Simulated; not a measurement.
# Molecular dynamics of C7H8S (part 1 of 3)

C7H8S, computed with RKS BLYP-d3bj/6-31G*.

The geometry comes from this level: PBE0-D4/def2-TZVP. Figures and captions count atoms from 1; the log counts them from 0 in places.

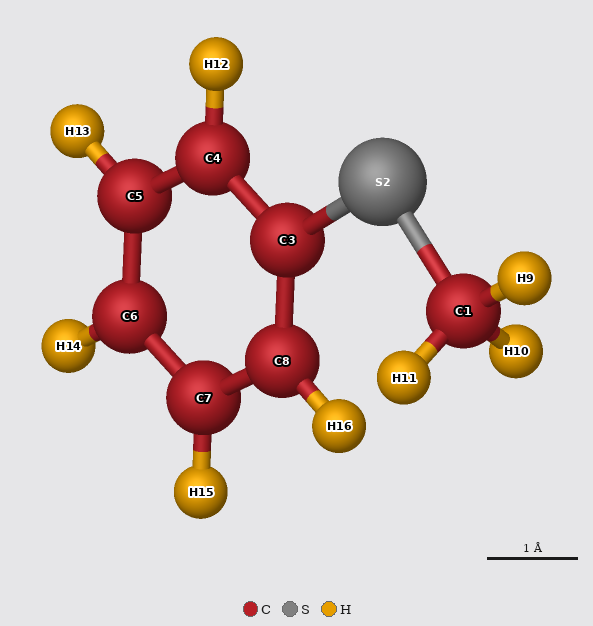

Figure 1. The starting structure (ball-and-stick view, seen at a tilt; atoms are numbered from 1 in the order of the input). Bond lengths as drawn: C–C 1.38 to 1.40 Å, C–H 1.08 to 1.09 Å and C–S 1.75 to 1.79 Å.

**The input**
```yaml
crystal:
  periodic: [false, false, false]
  atoms:
    - {symbol: C, position_ang: [1.492750, -2.427719, -0.648054]}
    - {symbol: S, position_ang: [2.070628, -0.833588, -0.073889]}
    - {symbol: C, position_ang: [0.593686, 0.096679, 0.091552]}
    - {symbol: C, position_ang: [0.735199, 1.418203, 0.520751]}
    - {symbol: C, position_ang: [-0.375676, 2.224625, 0.678793]}
    - {symbol: C, position_ang: [-1.647478, 1.732747, 0.413121]}
    - {symbol: C, position_ang: [-1.789692, 0.423035, -0.012197]}
    - {symbol: C, position_ang: [-0.680533, -0.395584, -0.173972]}
    - {symbol: H, position_ang: [2.387518, -3.038233, -0.771161]}
    - {symbol: H, position_ang: [0.986921, -2.348939, -1.611530]}
    - {symbol: H, position_ang: [0.839377, -2.907053, 0.082447]}
    - {symbol: H, position_ang: [1.725153, 1.809407, 0.729357]}
    - {symbol: H, position_ang: [-0.246933, 3.248117, 1.012356]}
    - {symbol: H, position_ang: [-2.517237, 2.366577, 0.537170]}
    - {symbol: H, position_ang: [-2.775743, 0.024483, -0.223345]}
    - {symbol: H, position_ang: [-0.820940, -1.415355, -0.507098]}
basis:
  gaussian: {orbitals: "6-31G*"}
hamiltonian: {xc: {name: BLYP}, dispersion: d3bj}
md: {timestep: 0.5 fs, n_steps: 30, ensemble: nve, temperature: 1500, initial_velocities: maxwell_boltzmann, seed: 809}
```

Machine: 2 CPU threads, shared host.

Launched with:
```bash
dft run in.yaml --threads 2 --pin off --events-out ev --progress --plain --max-ram 32768MiB --backend cpu
```

**Log**
```
Functional definition: BLYP
  name "BLYP"
  cite "Becke, Phys. Rev. A 38, 3098 (1988) doi:10.1103/PhysRevA.38.3098"
  cite "Lee, Yang & Parr, Phys. Rev. B 37, 785 (1988) doi:10.1103/PhysRevB.37.785"
  parameter beta = 0.0042
  parameter a = 0.04918
  parameter b = 0.132
  parameter c = 0.2533
  parameter d = 0.349
  exchange = b88_x(beta = beta)
  correlation = lyp_c(a = a, b = b, c = c, d = d)
1707 factors; their error is unknown
mean field evaluation 1: about -18205.0333 eV, gradient 7.7e1 eV
mean field evaluation 2: about -18183.2658 eV, gradient 1.2e2 eV
mean field evaluation 4: about -18220.1121 eV, gradient 1.1e1 eV
mean field evaluation 8: about -18220.4871 eV, gradient 2.9e-1 eV
mean field evaluation 16: about -18220.3416 eV, gradient 4.7e-4 eV
mean field -18220.34157061 eV, -669.5852025287 hartree, gradient 4.0e-5 eV, S^2 0.000000; 0 other end points of the search recorded, 0 dependent functions left out
the calculation of the forces begins
reference -18220.34192174 eV, -669.5852154326 hartree; 33, 33 occupied and 107, 107 virtual orbitals, 1707 factors
md step     0: t =     0.00 fs  T =  1500.0 K  F+E_penalty+E_count = -18221.36015395 eV  E_kin = 2.714460 eV  conserved = -18218.64569398 eV  (32 SCF iters)
these checks for a lower state are left out or cut short: starts, cluster_reference, orbital_swaps, neighbouring_geometries, increment
1707 factors; their error is unknown
mean field -18220.26803822 eV, -669.5825002635 hartree, gradient 1.5e-5 eV, S^2 0.000000; 0 other end points of the search recorded, 0 dependent functions left out
the calculation of the forces begins
reference -18220.26838863 eV, -669.5825131408 hartree; 33, 33 occupied and 107, 107 virtual orbitals, 1707 factors
md step     1: t =     0.50 fs  T =  1460.3 K  F+E_penalty+E_count = -18221.28687673 eV  E_kin = 2.642681 eV  conserved = -18218.64419606 eV  (33 SCF iters, 3 dispersion substeps)
[... from here on the SCF iterations and repeated set-up lines of each step are left out, up to the last step ...]
md step     2: t =     1.00 fs  T =  1358.6 K  F+E_penalty+E_count = -18221.09917001 eV  E_kin = 2.458660 eV  conserved = -18218.64051050 eV  (33 SCF iters, 3 dispersion substeps)
md step     3: t =     1.50 fs  T =  1224.9 K  F+E_penalty+E_count = -18220.85278127 eV  E_kin = 2.216647 eV  conserved = -18218.63613423 eV  (33 SCF iters, 3 dispersion substeps)
md step     4: t =     2.00 fs  T =  1094.5 K  F+E_penalty+E_count = -18220.61374825 eV  E_kin = 1.980691 eV  conserved = -18218.63305769 eV  (33 SCF iters, 3 dispersion substeps)
md step     5: t =     2.50 fs  T =   992.8 K  F+E_penalty+E_count = -18220.42904898 eV  E_kin = 1.796610 eV  conserved = -18218.63243896 eV  (33 SCF iters, 3 dispersion substeps)
md step     6: t =     3.00 fs  T =   926.1 K  F+E_penalty+E_count = -18220.30957287 eV  E_kin = 1.675843 eV  conserved = -18218.63372975 eV  (33 SCF iters, 3 dispersion substeps)
md step     7: t =     3.50 fs  T =   885.1 K  F+E_penalty+E_count = -18220.23718875 eV  E_kin = 1.601741 eV  conserved = -18218.63544787 eV  (33 SCF iters, 3 dispersion substeps)
md step     8: t =     4.00 fs  T =   856.0 K  F+E_penalty+E_count = -18220.18565486 eV  E_kin = 1.549091 eV  conserved = -18218.63656384 eV  (33 SCF iters, 3 dispersion substeps)
md step     9: t =     4.50 fs  T =   828.5 K  F+E_penalty+E_count = -18220.13626642 eV  E_kin = 1.499303 eV  conserved = -18218.63696359 eV  (33 SCF iters, 3 dispersion substeps)
md step    10: t =     5.00 fs  T =   797.8 K  F+E_penalty+E_count = -18220.08072666 eV  E_kin = 1.443681 eV  conserved = -18218.63704569 eV  (33 SCF iters, 3 dispersion substeps)
md step    11: t =     5.50 fs  T =   762.0 K  F+E_penalty+E_count = -18220.01616736 eV  E_kin = 1.378972 eV  conserved = -18218.63719553 eV  (33 SCF iters, 3 dispersion substeps)
md step    12: t =     6.00 fs  T =   719.7 K  F+E_penalty+E_count = -18219.93989026 eV  E_kin = 1.302404 eV  conserved = -18218.63748649 eV  (33 SCF iters, 3 dispersion substeps)
md step    13: t =     6.50 fs  T =   669.1 K  F+E_penalty+E_count = -18219.84848782 eV  E_kin = 1.210883 eV  conserved = -18218.63760449 eV  (34 SCF iters, 3 dispersion substeps)
md step    14: t =     7.00 fs  T =   610.9 K  F+E_penalty+E_count = -18219.74253075 eV  E_kin = 1.105544 eV  conserved = -18218.63698674 eV  (34 SCF iters, 3 dispersion substeps)
md step    15: t =     7.50 fs  T =   552.2 K  F+E_penalty+E_count = -18219.63450400 eV  E_kin = 0.999259 eV  conserved = -18218.63524504 eV  (34 SCF iters, 3 dispersion substeps)
md step    16: t =     8.00 fs  T =   508.8 K  F+E_penalty+E_count = -18219.55351751 eV  E_kin = 0.920751 eV  conserved = -18218.63276608 eV  (34 SCF iters, 3 dispersion substeps)
md step    17: t =     8.50 fs  T =   501.4 K  F+E_penalty+E_count = -18219.53828731 eV  E_kin = 0.907342 eV  conserved = -18218.63094511 eV  (33 SCF iters, 3 dispersion substeps)
md step    18: t =     9.00 fs  T =   544.1 K  F+E_penalty+E_count = -18219.61598443 eV  E_kin = 0.984595 eV  conserved = -18218.63138938 eV  (34 SCF iters, 3 dispersion substeps)
md step    19: t =     9.50 fs  T =   632.5 K  F+E_penalty+E_count = -18219.77904240 eV  E_kin = 1.144546 eV  conserved = -18218.63449617 eV  (57 SCF iters, 3 dispersion substeps)
md step    20: t =    10.00 fs  T =   741.0 K  F+E_penalty+E_count = -18219.97989407 eV  E_kin = 1.340953 eV  conserved = -18218.63894124 eV  (33 SCF iters, 3 dispersion substeps)
md step    21: t =    10.50 fs  T =   833.3 K  F+E_penalty+E_count = -18220.15071105 eV  E_kin = 1.508057 eV  conserved = -18218.64265410 eV  (33 SCF iters, 3 dispersion substeps)
md step    22: t =    11.00 fs  T =   878.9 K  F+E_penalty+E_count = -18220.23463833 eV  E_kin = 1.590580 eV  conserved = -18218.64405801 eV  (33 SCF iters, 3 dispersion substeps)
md step    23: t =    11.50 fs  T =   866.4 K  F+E_penalty+E_count = -18220.21036555 eV  E_kin = 1.567787 eV  conserved = -18218.64257855 eV  (33 SCF iters, 3 dispersion substeps)
md step    24: t =    12.00 fs  T =   808.1 K  F+E_penalty+E_count = -18220.10110273 eV  E_kin = 1.462310 eV  conserved = -18218.63879226 eV  (33 SCF iters, 3 dispersion substeps)
md step    25: t =    12.50 fs  T =   735.2 K  F+E_penalty+E_count = -18219.96495334 eV  E_kin = 1.330423 eV  conserved = -18218.63453062 eV  (33 SCF iters, 3 dispersion substeps)
md step    26: t =    13.00 fs  T =   682.1 K  F+E_penalty+E_count = -18219.86655562 eV  E_kin = 1.234428 eV  conserved = -18218.63212749 eV  (33 SCF iters, 3 dispersion substeps)
md step    27: t =    13.50 fs  T =   668.6 K  F+E_penalty+E_count = -18219.84259952 eV  E_kin = 1.209999 eV  conserved = -18218.63260089 eV  (34 SCF iters, 3 dispersion substeps)
md step    28: t =    14.00 fs  T =   691.8 K  F+E_penalty+E_count = -18219.88677590 eV  E_kin = 1.251951 eV  conserved = -18218.63482457 eV  (34 SCF iters, 3 dispersion substeps)
md step    29: t =    14.50 fs  T =   734.0 K  F+E_penalty+E_count = -18219.96523893 eV  E_kin = 1.328305 eV  conserved = -18218.63693405 eV  (34 SCF iters, 3 dispersion substeps)
these checks for a lower state are left out or cut short: starts, cluster_reference, orbital_swaps, neighbouring_geometries, increment
1707 factors; their error is unknown
mean field evaluation 256: about -18219.1736 eV, gradient 1.8e0 eV
mean field -18219.03023795 eV, -669.5370119425 hartree, gradient 2.6e-5 eV, S^2 0.000000; 0 other end points of the search recorded, 0 dependent functions left out
the calculation of the forces begins
reference -18219.03058970 eV, -669.5370248689 hartree; 33, 33 occupied and 107, 107 virtual orbitals, 1707 factors
1707 factors; their error is unknown
mean field evaluation 288: about -18219.0302 eV, gradient 8.2e-4 eV
mean field -18219.03023795 eV, -669.5370119425 hartree, gradient 2.6e-5 eV, S^2 0.000000; 1 other end points of the search recorded, 0 dependent functions left out
the calculation of the forces begins
reference -18219.03058970 eV, -669.5370248689 hartree; 33, 33 occupied and 107, 107 virtual orbitals, 1707 factors
md step    30: t =    15.00 fs  T =   776.8 K  F+E_penalty+E_count = -18220.04368435 eV  E_kin = 1.405702 eV  conserved = -18218.63798226 eV  (56 SCF iters, 3 dispersion substeps)
```

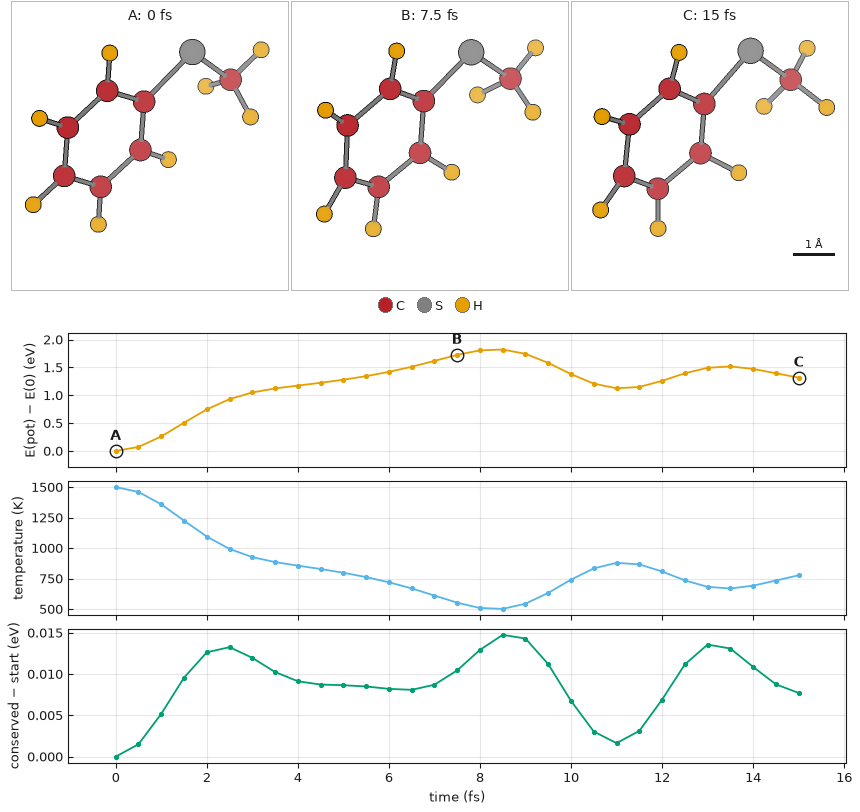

Figure 2. Frames of the molecular dynamics (ball-and-stick, seen at a tilt) above the curves, on which the letters mark them. The trajectory kept here has 31 frames over 15 fs. The temperature starts at 1500 K, ranges from 501 to 1500 K and averages 697 K over the second half. The potential energy ends 1.316 eV above its first value. The conserved quantity stays within 0.015 eV. After an unweighted best fit of the last frame on the first, the root-mean-square displacement is 0.28 Å, and H10 has moved furthest (0.59 Å).

```
Total energy: -18220.04403610 eV, -669.5742683371 hartree
Atom 0 at     1.512188    -2.380117    -0.568143 Å, force    -0.612169    -2.192507     2.295054 eV/Å
Atom 1 at     2.093971    -0.776215    -0.061630 Å, force     0.305077    -0.385260    -0.067875 eV/Å
Atom 2 at     0.521726     0.013086    -0.005269 Å, force     1.460817     2.531347     1.558635 eV/Å
Atom 3 at     0.801541     1.368020     0.533245 Å, force    -1.668035    -2.034478    -1.557875 eV/Å
Atom 4 at    -0.280411     2.199981     0.676857 Å, force    -1.317072     2.430977     1.699660 eV/Å
Atom 5 at    -1.630829     1.768390     0.475442 Å, force    -0.666591    -2.109335    -1.240451 eV/Å
Atom 6 at    -1.869153     0.435056    -0.126937 Å, force     1.326689     1.844289     1.991044 eV/Å
Atom 7 at    -0.768391    -0.460068    -0.259602 Å, force    -0.908535    -1.538015     0.713736 eV/Å
Atom 8 at     2.261705    -2.862343    -1.177923 Å, force     0.283955    -0.454145    -0.354751 eV/Å
Atom 9 at     0.591024    -2.188171    -1.100045 Å, force    -0.235661    -0.387052    -0.683341 eV/Å
Atom 10 at     1.224435    -3.091416     0.374037 Å, force     0.682911     1.364634    -1.934733 eV/Å
Atom 11 at     1.815573     1.598139     0.825780 Å, force     0.294006     0.388912    -0.034484 eV/Å
Atom 12 at    -0.154328     3.257957     1.154016 Å, force    -0.056218    -1.693640    -0.736692 eV/Å
Atom 13 at    -2.526688     2.312514     0.884327 Å, force     0.937610    -0.064894    -0.724318 eV/Å
Atom 14 at    -2.867981     0.022040    -0.212868 Å, force    -0.349664     0.111815    -0.029096 eV/Å
Atom 15 at    -1.012559    -1.613605    -0.168423 Å, force     0.522882     2.187353    -0.894514 eV/Å
Dipole moment:    -0.154940    -0.191074     0.044261 e Å
```

**Trajectory as extended XYZ (Å, eV, eV/Å), 31 frames, from step=0 to step=30**
```
16
Properties=species:S:1:pos:R:3:forces:R:3 step=0 time_fs=0.0 energy=-18221.36015 temperature=1500.0
C     1.4928   -2.4277   -0.6481   -0.0927  -0.4669  -0.1625
S     2.0706   -0.8336   -0.0739    1.0898   0.3273   0.2091
C     0.5937    0.0967    0.0916    0.0446  -0.0263  -0.0052
C     0.7352    1.4182    0.5208    0.4975   0.2337   0.1169
C    -0.3757    2.2246    0.6788    0.0437   0.5482   0.1775
C    -1.6475    1.7327    0.4131   -0.4564   0.3596   0.0736
C    -1.7897    0.4230   -0.0122   -0.5138  -0.2245  -0.1153
C    -0.6805   -0.3956   -0.1740   -0.1346  -0.5431  -0.1827
H     2.3875   -3.0382   -0.7712    0.2481  -0.2321  -0.0541
H     0.9869   -2.3489   -1.6115   -0.1860  -0.0281  -0.2955
H     0.8394   -2.9071    0.0824   -0.2283  -0.1873   0.1899
H     1.7252    1.8094    0.7294    0.3041   0.1316   0.0675
H    -0.2469    3.2481    1.0124    0.0421   0.3312   0.1085
H    -2.5172    2.3666    0.5372   -0.2822   0.2070   0.0409
H    -2.7757    0.0245   -0.2233   -0.3181  -0.1335  -0.0698
H    -0.8209   -1.4154   -0.5071   -0.0579  -0.2966  -0.0989
16
Properties=species:S:1:pos:R:3:forces:R:3 step=1 time_fs=0.5 energy=-18221.28688 temperature=1460.3
C     1.5004   -2.4225   -0.6433   -1.5644  -0.3080   0.6152
S     2.0688   -0.8326   -0.0742    1.3131   0.4019   0.2910
C     0.5964    0.0982    0.0893   -0.3581  -0.4715  -0.1579
C     0.7415    1.4114    0.5208   -0.1994   0.4847   0.0924
C    -0.3725    2.2253    0.6779    0.1241   0.7521   0.2891
C    -1.6501    1.7256    0.4125   -0.2156   1.0787   0.3151
C    -1.7907    0.4270   -0.0156   -0.1483  -0.4083  -0.1079
C    -0.6868   -0.3953   -0.1773    0.0701  -1.1866  -0.2948
H     2.3564   -3.0264   -0.7995    1.2143  -0.8391  -0.1095
H     0.9810   -2.3265   -1.5894   -0.3814  -0.0296  -0.5088
H     0.8302   -2.9138    0.1076    0.3251   0.1512  -0.3976
H     1.7182    1.7964    0.7360    0.7362   0.2973   0.1432
H    -0.2166    3.2606    1.0211   -0.1724  -0.2138  -0.0719
H    -2.5337    2.3442    0.5536   -0.1090   0.2005   0.0065
H    -2.7695    0.0437   -0.2178   -0.7630  -0.3735  -0.1685
H    -0.8464   -1.4450   -0.4862    0.1287   0.4640   0.0644
16
Properties=species:S:1:pos:R:3:forces:R:3 step=2 time_fs=1.0 energy=-18221.09917 temperature=1358.6
C     1.5078   -2.4173   -0.6383   -2.9109  -0.0537   1.2806
S     2.0670   -0.8315   -0.0745    1.5387   0.4713   0.3707
C     0.5990    0.0995    0.0871   -0.7417  -0.9030  -0.3043
C     0.7478    1.4047    0.5209   -0.8476   0.7476   0.0718
C    -0.3694    2.2262    0.6771    0.2159   0.9021   0.3905
C    -1.6527    1.7187    0.4120   -0.0118   1.8026   0.5652
C    -1.7918    0.4309   -0.0191    0.1817  -0.6258  -0.1214
C    -0.6931   -0.3953   -0.1806    0.2567  -1.7306  -0.3505
H     2.3282   -3.0166   -0.8281    2.1373  -1.4563  -0.2338
H     0.9742   -2.3042   -1.5684   -0.5541  -0.0308  -0.6583
H     0.8218   -2.9202    0.1318    0.7711   0.4091  -0.8656
H     1.7129    1.7841    0.7430    1.1280   0.4461   0.2172
H    -0.1866    3.2725    1.0297   -0.3880  -0.6907  -0.2348
H    -2.5505    2.3223    0.5701    0.0851   0.1842  -0.0348
H    -2.7651    0.0621   -0.2127   -1.1701  -0.5919  -0.2549
H    -0.8716   -1.4736   -0.4652    0.3098   1.1198   0.1625
```

The run behind this (16 atoms in its input) took 92 s of wall time on 2 threads of AMD EPYC 7R13. The machine was shared with other jobs. The program was a development build.
